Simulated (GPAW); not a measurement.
# Neighbours in Si, shell by shell

Si in the cubic space group Ia3̄; a = 6.663 Å. Cell and atoms were relaxed with PBE in GPAW.

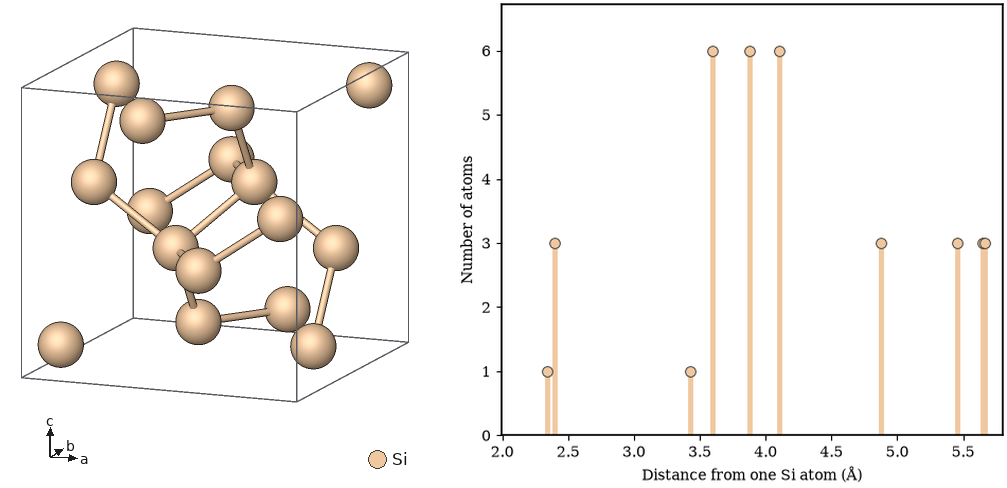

Counting outward from one Si, the atoms come in shells: 1 Si at 2.34 Å, 3 Si at 2.40 Å, 1 Si at 3.43 Å and 6 Si at 3.60 Å. These are the distances at which a pair distribution function of the crystal peaks.

```
distance (Å)  element  atoms
       2.344       Si      1
       2.397       Si      3
       3.427       Si      1
       3.596       Si      6
       3.875       Si      6
       4.104       Si      6
       4.876       Si      3
       5.457       Si      3
       5.644       Si      3
       5.667       Si      3
```

This is not the usual form of Si, which has the space group Fd3̄m.

Run time: 3.1 min on 4 MPI ranks of Arm Neoverse V1, shared host (GPAW, relaxation, PBE, Si, 8 atoms, k-mesh 7×7×7, cutoff 700 eV).
